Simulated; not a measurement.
# Gd2Ni2Sn: single-point calculation

The run: single-point calculation of Gd2Ni2Sn (Immm, 5 atoms in the cell). Method and program: DFT PBEsol, scalar-relativistic, plane waves, PAW, spin-polarised.

The structure derives from a Materials Project entry. Figures and captions count atoms from 1; the log counts them from 0 in places.

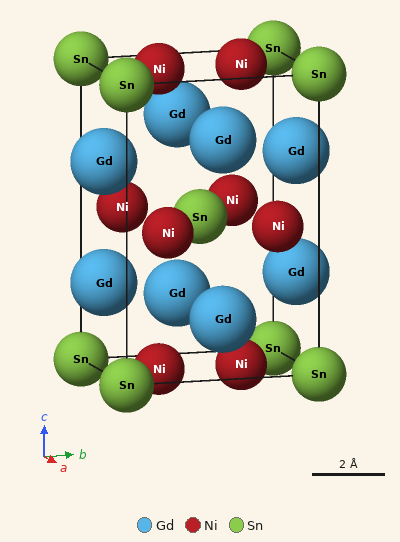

**Figure 1.** The structure (spheres-only view of the cell 2 times as large as that of the calculation, set on its symmetry axes, seen slightly off an axis). An atom can appear more than once, as a periodic image.

### Input
```yaml
crystal:
  lattice:
    - [-2.12396855, 2.81882888, 4.26833996]
    - [2.12396855, -2.81882888, 4.26833996]
    - [2.12396855, 2.81882888, -4.26833996]
  atoms:
    - { symbol: Gd, position: [0.29849, 0.79849, 0.5], spin: 7.0 }
    - { symbol: Gd, position: [0.70151, 0.20151, 0.5], spin: 7.0 }
    - { symbol: Ni, position: [0.71415106, 0.5, 0.21415106], spin: 0.8 }
    - { symbol: Ni, position: [0.28584894, 0.5, 0.78584894], spin: 0.8 }
    - { symbol: Sn, position: [0.0, 0.0, 0.0] }
basis:
  ecutwfc: 420
kpoints:
  mp_grid: { grid: [6, 6, 6] }
hamiltonian:
  xc: pbesol
scf:
  occupations: { method: gaussian, width: 0.1 }
  lower_state_search: "off"
output:
  forces: true
  stress: true
  eigenvalues: true
  populations: true
  hubbard: { sites: [{ species: Gd, l: f }] }
magnetization:
  spin_polarized: true
```

Launch command:
```bash
dft run input.yaml --threads 8 --pin off --max-ram 14336MiB --backend cpu --events-out ev --progress --plain --runs-dir out
```

### The program's output
```
Gd: projections on atomic orbitals take those of the free atom [Kr 4d10] 4f7 5s2 5p6 5d1 6s2, of charge +0.00 (hamiltonian.pseudopotentials.projection_atoms); the dataset's partial waves leave at most 2.5e-4 of an orbital's norm unspanned inside its sphere
Engine: dft, x86_64-unknown-linux-gnu
Pseudopotentials: kind: paw
Pseudopotential: Gd, paw, valence charge 18, recommended cutoff 420 eV (normal), Gd.paw
Pseudopotential: Ni, paw, valence charge 18, recommended cutoff 420 eV (normal), Ni.paw
Pseudopotential: Sn, paw, valence charge 14, recommended cutoff 420 eV (normal), Sn.paw
Functional definition: PBEsol
  exchange = pbesol_x
  correlation = pbesol_c
Crystal: 5 atoms, lattice volume = 102.220 Å³
Basis set: ecut = 420 eV, 1997 PW (Γ), exchange–correlation on 80×80×80 points (8 copies of the dense FFT grid, shifted against one another)
Bands: 61, of which v1, the nominal top of the filled ones, is band 43 counted from 1 (42 counted from 0)
Symmetry: 8 space group operations
Space group: Immm (ITA 71), of the structure as read, at distance tolerance 4.7e-5 Å
Magnetic group: BNS 71.533 (UNI 631), of the structure as read, at distance tolerance 4.7e-5 Å
k-points: 46 of 216
Non-local potential: Gd, projectors of the file, l = 0: 3, l = 1: 2, l = 2: 2, l = 3: 3
Non-local potential: Ni, projectors of the file, l = 0: 3, l = 1: 2, l = 2: 3, l = 3: 1
Non-local potential: Sn, projectors of the file, l = 0: 2, l = 1: 2, l = 2: 2, l = 3: 2
PAW form: soft (Blöchl's): semilocal exchange-correlation on the pseudo side does not see the compensation charge
PAW frozen core: Gd, regenerated for the run's functional, and the local potential with it (the file was generated under x = pbe(κ = 0.804, μ = 0.2195149727645171), c = pbe(β = 0.06672455060314922))
PAW frozen core: Ni, regenerated for the run's functional, and the local potential with it (the file was generated under x = pbe(κ = 0.804, μ = 0.2195149727645171), c = pbe(β = 0.06672455060314922))
PAW frozen core: Sn, regenerated for the run's functional, and the local potential with it (the file was generated under x = pbe(κ = 0.804, μ = 0.2195149727645171), c = pbe(β = 0.06672455060314922))
PAW one-centre angular grid: Gd, 590 points (default); XC on 64 Gauss nodes
PAW one-centre angular grid: Ni, 590 points (default); XC on 64 Gauss nodes
PAW one-centre angular grid: Sn, 590 points (default); XC on 64 Gauss nodes
Initial density: superposition of atomic densities (chi_scale 0.1, normalization cell, long waves kept (reshape's long-wave potential 0.00 eV rms))
Starting moments: Σ|m| = 15.6 μB on 4 of 5 sites
Initial wavefunctions: pseudopotential atomic-orbital guess
Functional: x = pbesol(κ = 0.804, μ = 0.12345679012345678), c = pbesol(β = 0.046)
SCF iter   1: F=—  HF=-36013.611284 eV  |F-HF|=—  |Δ(HF+E_count)|=         —  Δρ=2.29e-1 (↑1.94e-1 ↓2.29e-1)  dr2=3.29e0  dr2_m=4.14e1  M=15.618 μB ∫|m|=15.660 μB  β_m=0.30  ethr=3.10e-3  ⟨swp⟩=5.9  Hψ=19981  notcnv=0  defer=16
preconditioner: auto → Kerker (q_TF=auto, 2.651 Å⁻¹)  [metal: Δε(μ)=0.024 eV  Ē_g=10.650 eV  σ=0.100 eV  W_gap=0.13  n_scr=28 (ndim 8)  ℏωp=29.8 eV  f_vac=0.000  D(μ)=4.07/eV (n_scr^D=36)]
spin=Collinear: Kerker preconditioning applied to the charge; magnetization (m = ρ↑ − ρ↓) channel mixes plain (no charge-response kernel on spin).
SCF iter   2: F=—  HF=-36015.868576 eV  |F-HF|=—  |Δ(HF+E_count)|=    2.26e0  Δρ=1.61e-1 (↑1.43e-1 ↓1.61e-1)  dr2=2.53e0  dr2_m=2.14e1  M=15.059 μB ∫|m|=15.098 μB  β_m=0.30  ethr=3.10e-3  ⟨swp⟩=2.5  Hψ=9916  notcnv=0  defer=427
SCF iter   3: F=—  HF=-36017.234494 eV  |F-HF|=—  |Δ(HF+E_count)|=    1.37e0  Δρ=1.11e-1 (↑1.06e-1 ↓1.11e-1)  dr2=8.11e-1  dr2_m=1.08e1  M=14.989 μB ∫|m|=15.040 μB  β_m=0.30  ethr=2.94e-3  ⟨swp⟩=2.5  Hψ=7731  notcnv=0  defer=440
SCF iter   4: F=—  HF=-36017.868855 eV  |F-HF|=—  |Δ(HF+E_count)|=   6.34e-1  Δρ=9.09e-2 (↑7.41e-2 ↓9.09e-2)  dr2=9.83e-1  dr2_m=6.29e0  M=14.851 μB ∫|m|=14.918 μB  β_m=0.30  ethr=9.43e-4  ⟨swp⟩=2.7  Hψ=10488  notcnv=0  defer=432
SCF iter   5: F=—  HF=-36018.178585 eV  |F-HF|=—  |Δ(HF+E_count)|=   3.10e-1  Δρ=6.00e-2 (↑5.74e-2 ↓6.00e-2)  dr2=6.87e-2  dr2_m=3.22e0  M=14.758 μB ∫|m|=14.830 μB  β_m=0.30  ethr=9.43e-4  ⟨swp⟩=2.4  Hψ=8038  notcnv=0  defer=436
SCF iter   6: F=—  HF=-36018.375033 eV  |F-HF|=—  |Δ(HF+E_count)|=   1.96e-1  Δρ=4.29e-2 (↑4.29e-2 ↓4.06e-2)  dr2=4.83e-3  dr2_m=1.63e0  M=14.666 μB ∫|m|=14.738 μB  β_m=0.30  ethr=7.99e-5  ⟨swp⟩=2.0  Hψ=10550  notcnv=0  defer=430
SCF iter   7: F=—  HF=-36018.494988 eV  |F-HF|=—  |Δ(HF+E_count)|=   1.20e-1  Δρ=3.16e-2 (↑3.16e-2 ↓2.91e-2)  dr2=1.74e-2  dr2_m=8.57e-1  M=14.619 μB ∫|m|=14.696 μB  β_m=0.30  ethr=5.62e-6  ⟨swp⟩=2.0  Hψ=10213  notcnv=0  defer=430
SCF iter   8: F=—  HF=-36018.551733 eV  |F-HF|=—  |Δ(HF+E_count)|=   5.67e-2  Δρ=2.30e-2 (↑2.14e-2 ↓2.30e-2)  dr2=1.72e-3  dr2_m=4.63e-1  M=14.576 μB ∫|m|=14.660 μB  β_m=0.30  ethr=5.62e-6  ⟨swp⟩=2.2  Hψ=10250  notcnv=0  defer=430
SCF iter   9: F=—  HF=-36018.588221 eV  |F-HF|=—  |Δ(HF+E_count)|=   3.65e-2  Δρ=1.71e-2 (↑1.60e-2 ↓1.71e-2)  dr2=3.82e-3  dr2_m=2.55e-1  M=14.522 μB ∫|m|=14.614 μB  β_m=0.30  ethr=1.99e-6  ⟨swp⟩=2.1  Hψ=9907  notcnv=0  defer=430
Mixer restart at iter 9: flushing history
spin-set hold released at iteration 9 (site moments contracting): the magnetisation degrees of freedom join the quasi-Newton model from the next iteration; the mixer history was flushed
SCF iter  10: F=—  HF=-36018.607050 eV  |F-HF|=—  |Δ(HF+E_count)|=   1.88e-2  Δρ=1.22e-2 (↑1.22e-2 ↓1.20e-2)  dr2=1.15e-3  dr2_m=1.37e-1  M=14.493 μB ∫|m|=14.593 μB  β_m=0.65  ethr=1.99e-6  ⟨swp⟩=2.0  Hψ=9329  notcnv=0  defer=430
SCF iter  11: F=—  HF=-36018.678525 eV  |F-HF|=—  |Δ(HF+E_count)|=   7.15e-2  Δρ=1.64e-2 (↑1.23e-2 ↓1.64e-2)  dr2=6.62e-1  dr2_m=5.41e-3  M=14.364 μB ∫|m|=14.567 μB  β_m=0.41  ethr=1.34e-6  ⟨swp⟩=3.2  Hψ=12605  notcnv=0  defer=430  recentre
SCF iter  12: F=—  HF=-36018.630535 eV  |F-HF|=—  |Δ(HF+E_count)|=   4.80e-2  Δρ=2.03e-3 (↑1.54e-3 ↓2.03e-3)  dr2=1.69e-3  dr2_m=2.83e-3  M=14.386 μB ∫|m|=14.574 μB  β_m=0.71  ethr=1.34e-6  ⟨swp⟩=3.0  Hψ=12789  notcnv=0  defer=439
SCF iter  13: F=—  HF=-36018.630759 eV  |F-HF|=—  |Δ(HF+E_count)|=   2.25e-4  Δρ=1.28e-3 (↑8.10e-4 ↓1.28e-3)  dr2=4.57e-4  dr2_m=9.90e-4  M=14.368 μB ∫|m|=14.581 μB  β_m=0.85  ethr=1.34e-6  ⟨swp⟩=2.0  Hψ=6247  notcnv=0  defer=439
SCF iter  14: F=—  HF=-36018.631180 eV  |F-HF|=—  |Δ(HF+E_count)|=   4.20e-4  Δρ=1.07e-3 (↑1.07e-3 ↓6.38e-4)  dr2=2.37e-3  dr2_m=4.61e-5  M=14.351 μB ∫|m|=14.603 μB  β_m=0.82  ethr=5.31e-7  ⟨swp⟩=2.0  Hψ=8185  notcnv=0  defer=439
SCF iter  15: F=—  HF=-36018.631090 eV  |F-HF|=—  |Δ(HF+E_count)|=   8.98e-5  Δρ=4.33e-4 (↑3.71e-4 ↓4.33e-4)  dr2=6.38e-4  dr2_m=9.59e-6  M=14.343 μB ∫|m|=14.601 μB  β_m=0.64  ethr=5.31e-7  ⟨swp⟩=2.0  Hψ=9043  notcnv=0  defer=439
SCF iter  16: F=—  HF=-36018.630987 eV  |F-HF|=—  |Δ(HF+E_count)|=   1.02e-4  Δρ=2.48e-4 (↑2.27e-4 ↓2.48e-4)  dr2=1.77e-4  dr2_m=1.83e-6  M=14.345 μB ∫|m|=14.608 μB  β_m=0.82  ethr=5.31e-7  ⟨swp⟩=2.0  Hψ=6616  notcnv=0  defer=439
SCF iter  17: F=—  HF=-36018.630981 eV  |F-HF|=—  |Δ(HF+E_count)|=   6.74e-6  Δρ=4.15e-5 (↑2.74e-5 ↓4.15e-5)  dr2=1.34e-6  dr2_m=8.73e-7  M=14.347 μB ∫|m|=14.609 μB  β_m=0.91  ethr=2.06e-7  ⟨swp⟩=1.3  Hψ=5236  notcnv=0  defer=439
SCF iter  18: F=—  HF=-36018.630984 eV  |F-HF|=—  |Δ(HF+E_count)|=   3.15e-6  Δρ=5.49e-5 (↑5.49e-5 ↓2.40e-5)  dr2=5.59e-6  dr2_m=2.43e-7  M=14.347 μB ∫|m|=14.611 μB  β_m=0.91  ethr=1.56e-9  ⟨swp⟩=2.1  Hψ=9133  notcnv=0  defer=439
SCF iter  19: F=—  HF=-36018.630984 eV  |F-HF|=—  |Δ(HF+E_count)|=   1.14e-7  Δρ=2.26e-5 (↑2.26e-5 ↓1.22e-5)  dr2=1.08e-6  dr2_m=3.62e-8  M=14.347 μB ∫|m|=14.612 μB  β_m=0.81  ethr=1.56e-9  ⟨swp⟩=1.5  Hψ=5762  notcnv=0  defer=439
SCF iter  20: F=-36018.630984 eV  HF=-36018.630984 eV  |F-HF|=2.17e-9  |Δ(HF+E_count)|=   4.99e-8  Δρ=1.62e-6 (↑1.62e-6 ↓1.58e-6)  dr2=6.21e-9  dr2_m=1.45e-9  M=14.347 μB ∫|m|=14.613 μB  ethr=1.16e-10  ⟨swp⟩=10.9  Hψ=25244  notcnv=0
SCF 1 converged in 20 iterations: F = -36018.630984 eV  dr2 = 6.21e-9
  greatest PAW one-centre occupation: 1.001 electrons in one spin orbital (limit 2), on the Ni atom at site 3 (counted from 0), in its partial waves of l = 1
```

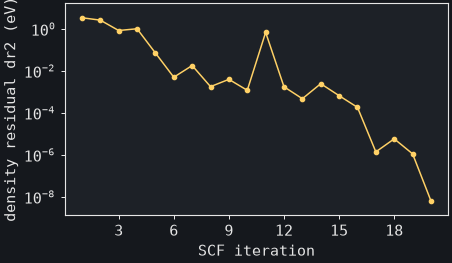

**Figure 2.** Convergence of the self-consistent field: density residual dr2 against the SCF iteration. The residual falls unevenly and jumps up by a factor of two or more 5 times on the way down.

```
SCF converged after 20 iterations
Magnetization: 14.3472 μB (50.1736 up, 35.8264 down)
Absolute magnetization: 14.6120 μB (∫|ρ↑−ρ↓|, with the PAW one-centre terms)
Spin contamination: 0.0906 ħ² per cell (⟨S²⟩ above its minimum at these occupations)
Per-site moments (μB) at R_I (Å): [(7.003600531702719, 1.232541408569171), (7.00360053170272, 1.2325414085691708), (-0.0462626959891087, 0.9960310678075109), (-0.04626269598910967, 0.9960310678075109), (-0.019888500484711222, 1.0997774710693629)]
Free energy (F): -36018.630984 eV
Harris-Foulkes:  -36018.630984 eV  (|F-HF|=2.17e-9)
Internal energy: -36018.612167 eV  (E = F + TS)
E sigma→0 (E₀):  -36018.621575 eV
Entropy (-TS):   -0.018817 eV (-3.763 meV/atom)
Fermi energy:    14.658778 eV
--- Per-component energies (eV) ---
  E_band       = -674.292517
  E_kinetic    = 1565.415656
  E_local      = -13114.271209  (includes V_loc(G=0)·N_el)
  E_nonlocal   = 1835.192725
  E_hartree    = 5746.173980
  E_xc         = -1011.037642
  E_vxc        = -820.155706  (∫ρ·V_xc dr)
  E_paw        = -19959.812445  (= ΣΔE_a)
  E_vpaw       = -1632.823941  (= ΣTr[D̂ρ^β])
  E_aug_tail   = 0.000965  (compensation charges beyond the density's cutoff)
  E_ewald      = -11082.275958
  E_core_change = 2.001759  (= ΣΔE_core)
  E_smearing   = -0.018817  (= −TS)
  E_closure    = -0.000000  (closes the sum)
  Σ components = -36018.630984   (vs F -36018.630984, Δ=0.00e0)
--- Forces (eV/Å), atoms counted from 1 ---
  atom   1  Gd    -0.00000000     0.00000000     0.04546051
  atom   2  Gd     0.00000000     0.00000000    -0.04546051
  atom   3  Ni    -0.00000000    -0.09800941     0.00000000
  atom   4  Ni     0.00000000     0.09800941    -0.00000000
  atom   5  Sn    -0.00000000     0.00000000     0.00000000
  max |Σ_I F_I| component: 6.94e-18 eV/Å
--- Stress (GPa, compression-positive) ---
       -3.723609       0.000000       0.000000
        0.000000      -3.486368      -0.000000
        0.000000      -0.000000      -4.287378
  P = ⅓ Tr σ = -3.8325 GPa (-38.325 kbar)
--- Band table (eV; the first three rows and the last of 92) ---
  k-point 0 ↑: bands = ["-87.9132", "-87.9047", "-48.5376", "-48.4726", "-48.4648", "-48.4547", "-48.4243", "-48.4164", "-30.2184", "-30.1591", "-7.9106", "-7.8085", "-7.6739", "-7.5296", "-7.5138", "-7.4914", "-6.1206", "-6.1141", "-6.0879", "-6.0741", "-6.0695", "5.6793", "10.1955", "10.2280", "10.2611", "10.2638", "10.2729", "10.2808", "10.2846", "10.3156", "10.3160", "10.3196", "10.3196", "10.3348", "10.3377", "10.3642", "10.5705", "11.4558", "11.9895", "12.0966", "12.1627", "13.0405", "13.1951", "13.2115", "13.2180", "13.4432", "13.5012", "13.6247", "13.7892", "14.4886", "14.5614", "14.6434", "15.0280", "16.3686", "17.7267", "17.9887", "18.9666", "19.3967", "20.0721", "20.5406", "20.6407"]
  k-point 1 ↑: bands = ["-87.9132", "-87.9047", "-48.5369", "-48.4726", "-48.4648", "-48.4554", "-48.4243", "-48.4164", "-30.2127", "-30.1635", "-7.8666", "-7.8141", "-7.6627", "-7.5999", "-7.5191", "-7.5044", "-6.1216", "-6.1092", "-6.0886", "-6.0789", "-6.0716", "6.0274", "10.1075", "10.2366", "10.2538", "10.2576", "10.2745", "10.2868", "10.2880", "10.2894", "10.3040", "10.3143", "10.3218", "10.3318", "10.3370", "10.3646", "10.5293", "11.4222", "11.7226", "12.2790", "12.4569", "12.7360", "12.8886", "13.1131", "13.1403", "13.3671", "13.5244", "13.7806", "13.8252", "14.4747", "14.6869", "15.1735", "15.3778", "15.6824", "17.6918", "17.9084", "18.0719", "19.0627", "20.3428", "20.6266", "20.9328"]
  k-point 2 ↑: bands = ["-87.9131", "-87.9047", "-48.5356", "-48.4725", "-48.4649", "-48.4567", "-48.4243", "-48.4165", "-30.2014", "-30.1724", "-7.8412", "-7.8387", "-7.7669", "-7.5770", "-7.5128", "-7.4958", "-6.1235", "-6.1012", "-6.0992", "-6.0810", "-6.0746", "6.8188", "9.8385", "10.2260", "10.2494", "10.2645", "10.2784", "10.2847", "10.2897", "10.2901", "10.3069", "10.3141", "10.3166", "10.3385", "10.3426", "10.3539", "10.3590", "11.4623", "12.1909", "12.2324", "12.5047", "12.5342", "12.7944", "12.8707", "12.9368", "13.1601", "13.2213", "13.5677", "13.9724", "14.0227", "14.5138", "15.2300", "15.4795", "16.2416", "17.6386", "17.9892", "18.5272", "18.5724", "19.6749", "19.7242", "21.2323"]
  k-point 45 ↓: bands = ["-87.9744", "-87.9659", "-48.6103", "-48.5360", "-48.5280", "-48.5277", "-48.4672", "-48.4593", "-27.1275", "-27.1009", "-6.1391", "-6.1260", "-6.1257", "-6.1232", "-6.1091", "-5.7304", "-5.6815", "-5.4517", "-5.2146", "-5.1482", "-5.1339", "6.7633", "10.7769", "11.4608", "11.4787", "11.7860", "12.3723", "12.3985", "12.6230", "12.7529", "12.7693", "13.0622", "13.4556", "13.5840", "14.6417", "14.6671", "15.2398", "15.2978", "15.3517", "15.3836", "15.3916", "15.4369", "15.4401", "15.4550", "15.4550", "15.4634", "15.5030", "15.5398", "15.5476", "15.9781", "16.0968", "16.6128", "17.0824", "17.6680", "17.8194", "18.5997", "18.7809", "18.9959", "19.4162", "19.9266", "20.7358"]
--- Löwdin populations: 5 sites ---
  site symbol       q [e]    m [muB]
     0     Gd     17.9334     7.2380
     1     Gd     17.9334     7.2380
     2     Ni     17.6528    -0.0578
     3     Ni     17.6528    -0.0578
     4     Sn     14.4403    -0.0399
  spilling = 0.004501 (of n_electrons = 86.000000)
--- Occupation matrices: 2 shells (Löwdin-built; ε = 2.00e-2, provisional) ---
  Gd0 f_4F: site group C2v (mm2)
  Gd0 f_4F up     Tr n = 6.9936  λ = 0.999 0.999 0.999 0.999 0.999 0.999 0.999  [7× z3 0.14 A1(0.29)]
  Gd0 f_4F dn     Tr n = 0.1360  λ = 0.011 0.013 0.017 0.022 0.022 0.025 0.025  [7× z3 0.14 A1(0.29)]
  Gd1 f_4F: site group C2v (mm2)
  Gd1 f_4F up     Tr n = 6.9936  λ = 0.999 0.999 0.999 0.999 0.999 0.999 0.999  [7× z3 0.14 A1(0.29)]
  Gd1 f_4F dn     Tr n = 0.1360  λ = 0.011 0.013 0.017 0.022 0.022 0.025 0.025  [7× z3 0.14 A1(0.29)]
  Tr n, λ and their labels are of the run-group-symmetrised matrices; stabiliser: 8 of 16 elements of G0×{1,Θ} (closed), max defect 3.0e-15 at τ = 4.2e-3
```

### File populations.tsv
```
# site	symbol	l	j	q_up	q_dn
# orbitals = lowdin
# n_electrons = 86.000000
# spilling = 0.004501
# projection_atom_Gd: [Kr 4d10] 4f7 5s2 5p6 5d1 6s2
0	Gd	0_5S	-	0.982424	0.984796
0	Gd	0_6S	-	0.327838	0.291040
0	Gd	1_5P	-	2.989033	2.979665
0	Gd	2_5D	-	1.292869	0.956181
0	Gd	3_4F	-	6.993571	0.136017
1	Gd	0_5S	-	0.982424	0.984796
1	Gd	0_6S	-	0.327838	0.291040
1	Gd	1_5P	-	2.989033	2.979665
1	Gd	2_5D	-	1.292869	0.956181
1	Gd	3_4F	-	6.993571	0.136017
2	Ni	0_3S	-	0.995054	0.994891
2	Ni	0_4S	-	0.366915	0.376914
2	Ni	1_3P	-	2.997022	2.996366
2	Ni	2_3D	-	4.438521	4.487167
3	Ni	0_3S	-	0.995054	0.994891
3	Ni	0_4S	-	0.366915	0.376914
3	Ni	1_3P	-	2.997022	2.996366
3	Ni	2_3D	-	4.438521	4.487167
4	Sn	0_5S	-	0.677432	0.687153
4	Sn	1_5P	-	1.529260	1.560140
4	Sn	2_4D	-	4.993517	4.992821
```

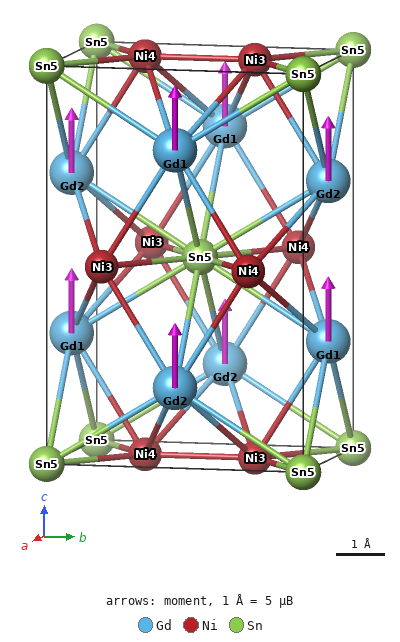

**Figure 3.** Magnetic moments of the sites as pink arrows (ball-and-stick view of the cell 2 times as large as that of the calculation, set on its symmetry axes, seen slightly off an axis; atoms are numbered from 1 in the order of the input); small moments hardly show. The run is collinear, so the axis drawn is arbitrary. Site moments: Gd1, Gd2 (7.00 μB). They are counted near the atoms and needn't add up to the moment of the cell.

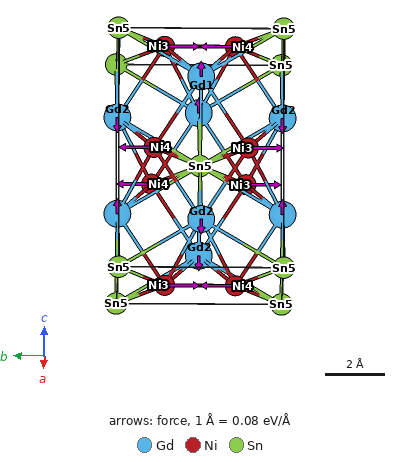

**Figure 4.** Forces on the atoms as pink arrows (ball-and-stick view of the cell 2 times as large as that of the calculation, set on its symmetry axes, seen at an oblique angle; atoms are numbered from 1 in the order of the input). The largest act on Ni3, Ni4 (0.10 eV/Å); Gd1, Gd2 (0.05 eV/Å). The geometry is not a stationary point of this energy.

### Results in brief

| quantity | value |
| --- | --- |
| outcome | converged |
| space group (tolerance 0.01 Å) | Immm (71) |
| electrons treated | 86 |
| free energy | −36018.6310 eV |
| Fermi energy | 14.659 eV |
| gap on the k-point mesh | none (metallic) |
| net moment of the cell | 14.35 μB |
| integrated absolute moment | 14.61 μB |
| pressure | −3.83 GPa |
| largest force (length of the vector) | 0.098 eV/Å |
| hardware | 8 threads of Intel Xeon (Granite Rapids), 32 GiB of memory available, shared host |
| wall time | 4.7 s (CPU time 32 s) |
| peak memory | 0.93 GiB |

### Remarks

The electronic state found may not be the lowest one.
